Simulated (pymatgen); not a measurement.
# TiNi: X-ray powder diffraction

TiNi is monoclinic, space group P2₁/m (No. 11). This is a computed pattern, not a measured one: kinematic X-ray intensities for X-rays of 0.4959 Å from 1° to 25°, with B factors of 1.3 to 1.8 Å² and neutral spherical atoms. Lines under 0.5 % of the strongest are left out.

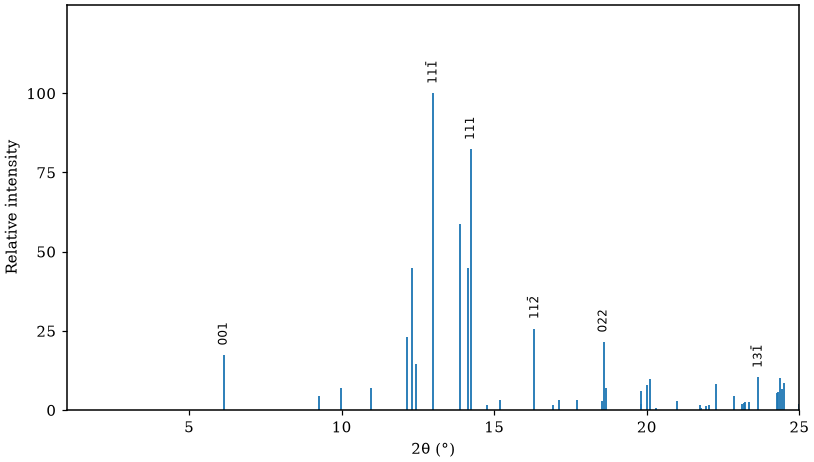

## Questions

1. Which spacing of lattice planes gives the strongest line?
2. Where would the line at 12.32° stand with Cu Kα radiation (1.54184 Å)?

## Answers

1. d = λ / (2 sin θ) = 0.4959 / (2 × sin 6.490°) = 2.194 Å; the planes are (111̄).
2. The spacing stays at 2.311 Å, so sin θ = 1.54184 / (2 × 2.311) = 0.3336 and 2θ = 39.0°.

Run time: 2.6 s on 1 thread of Intel Xeon 6975P-C (Granite Rapids), shared host (pymatgen, X-ray powder pattern, TiNi).
